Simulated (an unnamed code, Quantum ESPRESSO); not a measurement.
# Angle-resolved view of monolayer H-MoSe2, part 5 of 5

Aim: the bands that angle-resolved photoemission would see on monolayer H-MoSe2, and the vacuum level.

From the literature, measured:
- Band energy, valence band maximum at K above valence band at Gamma: 0.4 eV (constant-current scanning tunnelling spectroscopy; MBE-grown monolayer on graphite; 77 K; K-point edge taken as mid-point of the transition from TMD to graphite states; MoSe2 spectrum not shown in the passage). “Visualizing band offsets and edge states in bilayer–monolayer transition metal dichalcogenides lateral heterojunction”, 2016, pmc:4735610.
- Band energy, valence band maximum at K above valence band state at Gamma: 0.4 eV (constant-current scanning tunnelling spectroscopy; MBE-grown monolayer on graphite; 77 K; K-point edge taken as mid-point of the transition from TMD to graphite states in constant-current spectroscopy). “Visualizing Band Offsets and Edge States in Bilayer-Monolayer Transition Metal Dichalcogenides Lateral Heterojunction”, 2015, arxiv:1512.01707.
- Band energy, valence band maximum at K minus that at Gamma: 0.44 eV (micro-ARPES; exfoliated monolayer, graphene cap, graphite support; 110 K; Monolayer on graphite with graphene cap; analyzer energy resolution about 50 meV). “Determination of band offsets, hybridization, and exciton binding in 2D semiconductor heterostructures”, 2017, pmc:5298850.

The unnamed code and Quantum ESPRESSO 7.5; DFT, LDA, plane-wave PAW, default files, scalar-relativistic (the session's first sound run).

So far. Step 4 (Layer-resolved bands, DOS and potential): The largest force component on a free atom is 0.118 eV/Å. The relaxation held a dispersion term that this run leaves out, so the two needn't agree; the term doesn't enter the levels.

## 8. Quantum ESPRESSO: bands

Level of this step: DFT, LDA, plane waves, ultrasoft GBRV pseudopotentials, scalar-relativistic (Quantum ESPRESSO).

The bands are solved at chosen points on the fixed potential, and their plane-wave coefficients give each state's share by layer.

bands.in reads:

```
&control
  calculation = 'bands'
  prefix = 'pes'
  outdir = './tmp'
  pseudo_dir = './pp'
  verbosity = 'high'
/
&system
  ibrav = 0
  nat = 3
  ntyp = 2
  ecutwfc = 40.0
  ecutrho = 200.0
  occupations = 'smearing'
  nbnd = 21
  smearing = 'fd'
  degauss = 0.00147
/
&electrons
  conv_thr = 1.8e-08
  mixing_beta = 0.3
  electron_maxstep = 120
  mixing_mode = 'local-TF'
  diago_full_acc = .true.
/
ATOMIC_SPECIES
Se 78.9710 se_lda_v1.uspp.F.UPF
Mo 95.9500 mo_lda_v1.uspp.F.UPF
CELL_PARAMETERS angstrom
 3.288000000 0.000000000 0.000000000
 -1.644000000 2.847491528 0.000000000
 0.000000000 0.000000000 18.225000000
ATOMIC_POSITIONS crystal
Se 0.666666667 0.333333333 0.589614180
Mo 0.333333333 0.666666667 0.500000000
Se 0.666666667 0.333333333 0.410385820
K_POINTS crystal
48
 0.33333333 0.33333333 0.00000000 1
 0.31666667 0.31666667 0.00000000 1
 0.30000000 0.30000000 0.00000000 1
 0.28333333 0.28333333 0.00000000 1
 0.26666667 0.26666667 0.00000000 1
 0.25000000 0.25000000 0.00000000 1
 ! [... 40 more points ...]
 0.36666667 0.26666667 0.00000000 1
 0.35000000 0.30000000 0.00000000 1
```

Run with:

```console
OMP_NUM_THREADS=1 mpirun -n 4 pw.x -nk 4 -in bands.in > bands.out
```

Numbers of over 12 decimals in the logs are rounded to 6 here.

Output:

```text
[banner, memory and clock lines left out]
Program PWSCF v.7.5 starts

          URL

     Atomic positions and unit cell read from directory:
     ./tmp/pes.save/

     Message from routine setup:
     using ibrav=0 with symmetry is DISCOURAGED, use correct ibrav instead

     G-vector sticks info

     bravais-lattice index     =            0
     lattice parameter (alat)  =       6.2134  a.u.
     unit-cell volume          =    1151.4853 (a.u.)^3
     number of atoms/cell      =            3
     number of atomic types    =            2
     number of electrons       =        26.00
     number of Kohn-Sham states=           21
     kinetic-energy cutoff     =      40.0000  Ry
     charge density cutoff     =     200.0000  Ry
     Exchange-correlation= SLA  PZ   NOGX NOGC
                           (   1   1   0   0   0   0   0)

     celldm(1)=   6.213419  celldm(2)=   0.000000  celldm(3)=   0.000000
     celldm(4)=   0.000000  celldm(5)=   0.000000  celldm(6)=   0.000000

     crystal axes: (cart. coord. in units of alat)
               a(1) = (   1.000000   0.000000   0.000000 )
               a(2) = (  -0.500000   0.866025   0.000000 )
               a(3) = (   0.000000   0.000000   5.542883 )

     reciprocal axes: (cart. coord. in units 2 pi/alat)
               b(1) = (  1.000000  0.577350 -0.000000 )
               b(2) = (  0.000000  1.154701  0.000000 )
               b(3) = (  0.000000 -0.000000  0.180412 )

     PseudoPot. # 1 for Se read from file:
     ./pp/se_lda_v1.uspp.F.UPF
     Pseudo is Ultrasoft + core correction, Zval =  6.0
     Generated by new atomic code, or converted to UPF format
     Using radial grid of  877 points,  6 beta functions with:
                l(1) =   0
                l(2) =   0
                l(3) =   1
                l(4) =   1
                l(5) =   2
                l(6) =   2
     Q(r) pseudized with  8 coefficients,  rinner =    1.300   1.300   1.300
                                                       1.300   1.300

     PseudoPot. # 2 for Mo read from file:
     ./pp/mo_lda_v1.uspp.F.UPF
     Pseudo is Ultrasoft + core correction, Zval = 14.0
     Generated by new atomic code, or converted to UPF format
     Using radial grid of  889 points,  6 beta functions with:
                l(1) =   0
                l(2) =   0
                l(3) =   1
                l(4) =   1
                l(5) =   2
                l(6) =   2
     Q(r) pseudized with  6 coefficients,  rinner =    1.000   1.000   1.000
                                                       1.000   1.000

     atomic species   valence    mass     pseudopotential
     Se                6.00    78.97100     Se( 1.00)
     Mo               14.00    95.95000     Mo( 1.00)

     12 Sym. Ops. (no inversion) found

                                    s                        frac. trans.

      isym =  1     identity

 cryst.   s( 1) = (     1          0          0      )
                  (     0          1          0      )
                  (     0          0          1      )

 cart.    s( 1) = (  1.0000000  0.0000000  0.0000000 )
                  (  0.0000000  1.0000000  0.0000000 )
                  (  0.0000000  0.0000000  1.0000000 )

      isym =  2     180 deg rotation - cart. axis [0,1,0]

 cryst.   s( 2) = (    -1          0          0      )
                  (     1          1          0      )
                  (     0          0         -1      )

 cart.    s( 2) = ( -1.0000000  0.0000000  0.0000000 )
                  (  0.0000000  1.0000000  0.0000000 )
                  (  0.0000000  0.0000000 -1.0000000 )

      isym =  3     120 deg rotation - cryst. axis [0,0,1]

 cryst.   s( 3) = (     0          1          0      )
                  (    -1         -1          0      )
                  (     0          0          1      )

 cart.    s( 3) = ( -0.5000000 -0.8660254  0.0000000 )
                  (  0.8660254 -0.5000000  0.0000000 )
                  (  0.0000000  0.0000000  1.0000000 )

      isym =  4     120 deg rotation - cryst. axis [0,0,-1]

 cryst.   s( 4) = (    -1         -1          0      )
                  (     1          0          0      )
                  (     0          0          1      )

 cart.    s( 4) = ( -0.5000000  0.8660254  0.0000000 )
                  ( -0.8660254 -0.5000000  0.0000000 )
                  (  0.0000000  0.0000000  1.0000000 )

      isym =  5     180 deg rotation - cryst. axis [1,-1,0]

 cryst.   s( 5) = (     0         -1          0      )
[...]
cart.    s( 5) = (  0.5000000 -0.8660254  0.0000000 )
[...]
isym =  6     180 deg rotation - cryst. axis [2,1,0]

 cryst.   s( 6) = (     1          1          0      )
[...]
cart.    s( 6) = (  0.5000000  0.8660254  0.0000000 )
[...]
isym =  7     inv. 180 deg rotation - cart. axis [0,0,1]

 cryst.   s( 7) = (     1          0          0      )
[...]
cart.    s( 7) = (  1.0000000  0.0000000  0.0000000 )
[...]
isym =  8     inv. 180 deg rotation - cart. axis [1,0,0]

 cryst.   s( 8) = (    -1          0          0      )
[...]
cart.    s( 8) = ( -1.0000000  0.0000000  0.0000000 )
[...]
isym =  9     inv.  60 deg rotation - cryst. axis [0,0,1]

 cryst.   s( 9) = (    -1         -1          0      )
[...]
cart.    s( 9) = ( -0.5000000  0.8660254  0.0000000 )
[...]
isym = 10     inv.  60 deg rotation - cryst. axis [0,0,-1]

 cryst.   s(10) = (     0          1          0      )
[...]
cart.    s(10) = ( -0.5000000 -0.8660254  0.0000000 )
[...]
isym = 11     inv. 180 deg rotation - cryst. axis [0,1,0]

 cryst.   s(11) = (     1          1          0      )
                  (     0         -1          0      )
                  (     0          0          1      )

 cart.    s(11) = (  0.5000000  0.8660254  0.0000000 )
                  (  0.8660254 -0.5000000  0.0000000 )
                  (  0.0000000  0.0000000  1.0000000 )

      isym = 12     inv. 180 deg rotation - cryst. axis [1,1,0]

 cryst.   s(12) = (     0         -1          0      )
                  (    -1          0          0      )
                  (     0          0          1      )

 cart.    s(12) = (  0.5000000 -0.8660254  0.0000000 )
                  ( -0.8660254 -0.5000000  0.0000000 )
                  (  0.0000000  0.0000000  1.0000000 )

   Cartesian axes

     site n.     atom                  positions (alat units)
         1        Se     tau(   1) = (   0.5000000   0.2886751   3.2681625  )
[...]
k(   10) = (   0.1833333   0.3175426   0.0000000), wk =   0.0416667
        k(   11) = (   0.1666667   0.2886751   0.0000000), wk =   0.0416667
        k(   12) = (   0.1500000   0.2598076   0.0000000), wk =   0.0416667
        k(   13) = (   0.1333333   0.2309401   0.0000000), wk =   0.0416667
        k(   14) = (   0.1166667   0.2020726   0.0000000), wk =   0.0416667
        k(   15) = (   0.1000000   0.1732051   0.0000000), wk =   0.0416667
        k(   16) = (   0.0833333   0.1443376   0.0000000), wk =   0.0416667
[...]
cryst. coord.
[...]
k(   41) = (   0.4666667   0.0666667   0.0000000), wk =   0.0416667
        k(   42) = (   0.4500000   0.1000000   0.0000000), wk =   0.0416667
        k(   43) = (   0.4333333   0.1333333   0.0000000), wk =   0.0416667
        k(   44) = (   0.4166667   0.1666667   0.0000000), wk =   0.0416667
        k(   45) = (   0.4000000   0.2000000   0.0000000), wk =   0.0416667
        k(   46) = (   0.3833333   0.2333333   0.0000000), wk =   0.0416667
        k(   47) = (   0.3666667   0.2666667   0.0000000), wk =   0.0416667
        k(   48) = (   0.3500000   0.3000000   0.0000000), wk =   0.0416667

     Dense  grid:    54731 G-vectors     FFT dimensions: (  27,  27, 160)

     Smooth grid:    39415 G-vectors     FFT dimensions: (  25,  25, 144)

     The potential is recalculated from file :
     ./tmp/pes.save/charge-density

     negative rho (up, down):  2.656E-03 0.000E+00
     Starting wfcs are   21 randomized atomic wfcs

     Band Structure Calculation
     Davidson diagonalization with overlap

     Computing kpt #:     1  of    12 on this pool

     Computing kpt #:     2  of    12 on this pool

     Computing kpt #:     3  of    12 on this pool

     Computing kpt #:     4  of    12 on this pool

     Computing kpt #:     5  of    12 on this pool

     Computing kpt #:     6  of    12 on this pool

     Computing kpt #:     7  of    12 on this pool

     Computing kpt #:     8  of    12 on this pool

     Computing kpt #:     9  of    12 on this pool

     Computing kpt #:    10  of    12 on this pool

     Computing kpt #:    11  of    12 on this pool

     Computing kpt #:    12  of    12 on this pool

     ethr =  6.92E-11,  avg # of iterations = 71.5

     End of band structure calculation

          k = 0.3333 0.5774 0.0000 (  4914 PWs)   bands (ev):

   -60.7228 -34.9969 -34.9607 -34.9116 -12.4177 -12.3058  -5.3052  -4.7237
    -4.1870  -3.5435  -3.0575  -2.1623  -0.1360   1.3479   2.5947   3.1210
     4.4548   6.5139   6.7789   8.8379   9.7690

          k = 0.3167 0.5485 0.0000 (  4904 PWs)   bands (ev):

   -60.7229 -35.0007 -34.9554 -34.9118 -12.4279 -12.3116  -5.2891  -4.8056
    -4.0886  -3.5316  -3.0733  -2.1375  -0.1629   1.3813   2.6064   3.0809
     4.4371   6.4511   6.9061   8.7802   9.6258

          k = 0.3000 0.5196 0.0000 (  4900 PWs)   bands (ev):

   -60.7233 -35.0073 -34.9440 -34.9126 -12.4607 -12.3299  -5.2379  -4.9465
    -3.8976  -3.4971  -3.1171  -2.0646  -0.2394   1.4734   2.6330   2.9610
     4.3898   6.4285   7.1216   8.6233   9.2914

          k = 0.2833 0.4907 0.0000 (  4882 PWs)   bands (ev):

   -60.7239 -35.0123 -34.9307 -34.9141 -12.5186 -12.3614  -5.1486  -5.0637
    -3.7306  -3.4091  -3.1761  -1.9544  -0.3471   1.5986   2.6603   2.7774
     4.3248   6.4958   7.3564   8.4085   8.9122

          k = 0.2667 0.4619 0.0000 (  4906 PWs)   bands (ev):

   -60.7248 -35.0143 -34.9167 -34.9163 -12.6021 -12.4060  -5.1357  -5.0202
    -3.6603  -3.2353  -3.2238  -1.8207  -0.4641   1.7242   2.5604   2.6740
     4.2557   6.6346   7.5744   8.1641   8.5706

          k = 0.2500 0.4330 0.0000 (  4924 PWs)   bands (ev):

   -60.7260 -35.0125 -34.9191 -34.9027 -12.7102 -12.4627  -5.1582  -4.8534
    -3.6589  -3.2833  -2.9843  -1.6751  -0.5735   1.8144   2.3515   2.6617
     4.1944   6.8127   7.6714   7.9022   8.3543

          k = 0.2333 0.4041 0.0000 (  4918 PWs)   bands (ev):

   -60.7275 -35.0067 -34.9225 -34.8889 -12.8399 -12.5299  -5.1338  -4.6508
    -3.6943  -3.3117  -2.7331  -1.5266  -0.6656   1.8211   2.2109   2.6174
     4.1463   6.9593   7.5936   7.6280   8.2072

          k = 0.2167 0.3753 0.0000 (  4936 PWs)   bands (ev):

   -60.7292 -34.9971 -34.9266 -34.8757 -12.9870 -12.6055  -5.0703  -4.4171
    -3.7549  -3.3146  -2.4870  -1.3825  -0.7390   1.7340   2.1684   2.5435
     4.1078   6.9075   7.3459   7.6145   7.9722

          k = 0.2000 0.3464 0.0000 (  4936 PWs)   bands (ev):

[...]
4.0687   6.6738   7.0617   7.5810   7.9407

          k = 0.1833 0.3175 0.0000 (  4924 PWs)   bands (ev):

[...]
4.0172   6.3971   6.7815   7.3226   8.1899

          k = 0.1667 0.2887 0.0000 (  4922 PWs)   bands (ev):

[...]
3.9443   6.1225   6.5105   7.0575   8.4271

          k = 0.1500 0.2598 0.0000 (  4926 PWs)   bands (ev):

[...]
3.8463   5.8632   6.2537   6.8081   8.2279

          k = 0.1333 0.2309 0.0000 (  4916 PWs)   bands (ev):

[...]
3.7243   5.6243   6.0150   6.5777   8.0309

          k = 0.1167 0.2021 0.0000 (  4913 PWs)   bands (ev):

[...]
3.5840   5.4083   5.7979   6.3664   7.8438

          k = 0.1000 0.1732 0.0000 (  4919 PWs)   bands (ev):

[...]
3.4335   5.2163   5.6051   6.1727   7.6621

          k = 0.0833 0.1443 0.0000 (  4923 PWs)   bands (ev):

[...]
3.2824   5.0481   5.4386   5.9937   7.2701

[...]
k = 0.4667 0.3464 0.0000 (  4924 PWs)   bands (ev):

[...]
3.9019   5.4530   7.6814   7.7168   8.1832

          k = 0.4500 0.3753 0.0000 (  4924 PWs)   bands (ev):

[...]
3.8032   5.5437   7.9416   8.0428   8.3569

          k = 0.4333 0.4041 0.0000 (  4938 PWs)   bands (ev):

[...]
3.8928   5.6544   8.1985   8.2496   8.8070

          k = 0.4167 0.4330 0.0000 (  4934 PWs)   bands (ev):

[...]
4.0247   5.7805   8.3057   8.5354   8.6598

          k = 0.4000 0.4619 0.0000 (  4922 PWs)   bands (ev):

   -60.7241 -35.0315 -34.9144 -34.9095 -12.5219 -12.3700  -5.3570  -5.1391
    -3.8831  -3.1485  -2.8079  -1.9733  -0.3421   1.6639   2.7161   2.9084
     4.1602   5.9207   8.1469   8.4199   8.8756

          k = 0.3833 0.4907 0.0000 (  4896 PWs)   bands (ev):

   -60.7236 -35.0214 -34.9259 -34.9133 -12.4832 -12.3457  -5.1997  -5.1795
    -3.8825  -3.1557  -3.1311  -2.0286  -0.2813   1.5597   2.7617   2.8617
     4.2819   6.0745   7.6899   8.5461   9.1572

          k = 0.3667 0.5196 0.0000 (  4892 PWs)   bands (ev):

   -60.7232 -35.0108 -34.9418 -34.9124 -12.4499 -12.3251  -5.2532  -4.9909
    -3.9451  -3.4101  -3.1010  -2.0897  -0.2154   1.4576   2.6634   2.9914
     4.3765   6.2401   7.2776   8.6766   9.4241

          k = 0.3500 0.5485 0.0000 (  4888 PWs)   bands (ev):

   -60.7229 -35.0013 -34.9549 -34.9118 -12.4265 -12.3110  -5.2910  -4.8133
    -4.0915  -3.5217  -3.0709  -2.1410  -0.1595   1.3789   2.6103   3.0852
     4.4354   6.4091   6.9435   8.7887   9.6558

     XML data file, pseudopotentials, collected wavefunctions

```

Hardware: 4 MPI ranks of AMD EPYC 7R13 (Zen 3), shared host.

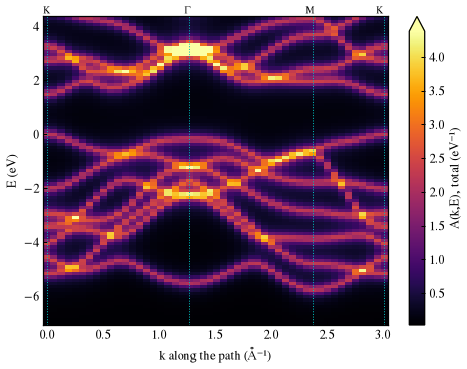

A(k,E), total over k along the path and E. Zero: valence-band maximum.

Peaks of A(k,E) at the labelled points: for each region the eleven nearest the zero at most, each over 6 % of that point's highest, and the highest may be left out; weight and spread sum the levels within three half widths or 0.3 eV, so near peaks share levels. Peaks of the spectral function, the first 40 of 79 rows:

| point | weight on | E (eV) | A (1/eV) | weight near the peak | rms spread of levels (eV) |
| --- | --- | --- | --- | --- | --- |
| K | total | -5.17 | 2.322 | 1 | 0 |
| K | total | -4.59 | 2.468 | 1 | 0 |
| K | total | -4.05 | 2.478 | 1 | 0 |
| K | total | -3.41 | 2.494 | 1 | 0 |
| K | total | -2.93 | 2.434 | 1 | 0 |
| K | total | -2.03 | 2.245 | 1 | 0 |
| K | total | 0.01 | 2.182 | 1 | 0 |
| K | total | 1.49 | 2.207 | 1 | 0 |
| K | total | 2.73 | 2.338 | 1 | 0 |
| K | total | 3.25 | 2.333 | 1 | 0 |
| K | top | -5.17 | 0.613 | 0.259 | 0 |
| K | top | -4.59 | 0.79 | 0.327 | 0 |
| K | top | -4.05 | 0.729 | 0.293 | 0 |
| K | top | -3.39 | 0.655 | 0.249 | 0 |
| K | top | -2.91 | 0.933 | 0.402 | 0 |
| K | top | -2.03 | 0.633 | 0.28 | 0 |
| K | top | 0.01 | 0.246 | 0.11 | 0 |
| K | top | 1.49 | 0.126 | 0.051 | 0 |
| K | top | 2.73 | 0.631 | 0.284 | 0 |
| K | top | 3.25 | 0.344 | 0.137 | 0 |
| K | middle | -5.17 | 0.239 | 0.103 | 0 |
| K | middle | -4.57 | 0.162 | 0.053 | 0 |
| K | middle | -4.05 | 0.347 | 0.14 | 0 |
| K | middle | -3.41 | 0.681 | 0.307 | 0 |
| K | middle | -2.03 | 0.296 | 0.13 | 0 |
| K | middle | 0.01 | 1.296 | 0.603 | 0 |
| K | middle | 1.49 | 1.122 | 0.515 | 0 |
| K | middle | 2.75 | 0.54 | 0.205 | 0 |
| K | middle | 3.25 | 1.136 | 0.513 | 0 |
| Γ | total | -5.51 | 2.145 | 1 | 0 |
| Γ | total | -2.25 | 4.525 | 2 | 0 |
| Γ | total | -1.77 | 2.8 | 1 | 0 |
| Γ | total | -1.21 | 4.534 | 2 | 0 |
| Γ | total | -0.17 | 2.274 | 1 | 0 |
| Γ | total | 2.99 | 5.11 | 4 | 0.156 |
| Γ | total | 3.29 | 5.13 | 4 | 0.156 |
| Γ | top | -5.51 | 0.456 | 0.213 | 0 |
| Γ | top | -2.25 | 0.557 | 0.225 | 0 |
| Γ | top | -1.77 | 0.778 | 0.321 | 0 |
| Γ | top | -1.21 | 0.812 | 0.349 | 0 |

Levels are drawn here with a half width of 0.15 eV, so heights of A(k,E) don't compare between steps with other widths.

## 9. Cross-check between programs

Each program ran the same cell and functional with its own potentials and basis. Levels are from each run's zero of energy.

| quantity | unnamed code | QE |
| --- | --- | --- |
| ionisation potential, upper face (eV) | 5.64 | 5.65 |
| level at K (eV) | -2.03 | -2.03 |
| level at K (eV) | 0.00 | 0.00 |
| level at K (eV) | 1.48 | 1.48 |
| level at K (eV) | 2.73 | 2.73 |
| level at Γ (eV) | -2.26 | -2.26 |
| level at Γ (eV) | -1.77 | -1.77 |
| level at Γ (eV) | -1.21 | -1.21 |
| level at Γ (eV) | -0.18 | -0.18 |
| level at M (eV) | -1.79 | -1.79 |
| level at M (eV) | -0.67 | -0.67 |
| level at M (eV) | -0.66 | -0.66 |
| level at M (eV) | 1.96 | 1.96 |

## 10. Outcome

| Property | Result |
| --- | --- |
| ionisation potential | 5.64 eV |
| electron affinity (Kohn–Sham) | 4.16 eV |

**Reading.** The valence top of monolayer H-MoSe2 lies 5.64 eV below the vacuum and the lowest empty level 4.16 eV. The gap on the path is direct at K. The scalar-relativistic gap is 0.65 eV wider than in the crystal as given, the usual direction, since the bands that disperse along the stacking narrow in few sheets; relaxation of the sheet may add to it. At 21.2 eV the valence spectrum has its highest listed peaks within 10.8 eV at 0.7 eV (Mo 4d), 1.7 eV (Se 4p), 3.0 eV (Se 4p), 3.7 eV (Se 4p) and 4.9 eV (Se 4p). At 1486.7 eV the valence spectrum has its highest listed peaks within 13 eV at 0.7 eV (Mo 4d), 1.7 eV (Se 4p), 3.0 eV (Se 4p), 3.7 eV (Se 4p) and 12.6 eV (Se 4s). The shell named is the one with most of the intensity, cross sections included, not always the one with most states there. In the main run, from 1486.7 eV towards hard X-rays the Se 4s share grows by 36 points, as its cross section falls more slowly with photon energy than those of the shells it gains on. The plane-wave programs agree on the ionisation potential, upper face to 0.01 eV. Over the 12 levels in this table, those of QE differ from the unnamed code's by 0.002 eV on average and 0.007 eV at most, matching each to the nearest level within 0.3 eV. No difference from the measured values is worked out, since they weren't matched one to one with these outputs. The in-plane lattice is the parent's, not this functional's own, and band edges are sensitive to such strain. The affinity uses the Kohn–Sham gap, which is too small, so the true affinity is lower and the true ionisation potential usually higher.

[Logs are printed without paths, hosts, clocks, repeated set-up lines and the standing remarks that a program may print on its own settings, such as how far it seeks lower states.]

[Hosts, paths, dates, database ids (printed as entryN), source tags and the programs' standing remarks are cut or masked in the printed files.]

[Maps of the electrostatic potential energy from the unnamed code leave out the sawtooth potential of an applied field or a dipole correction, so their vacuum need not be flat; work functions include it.]
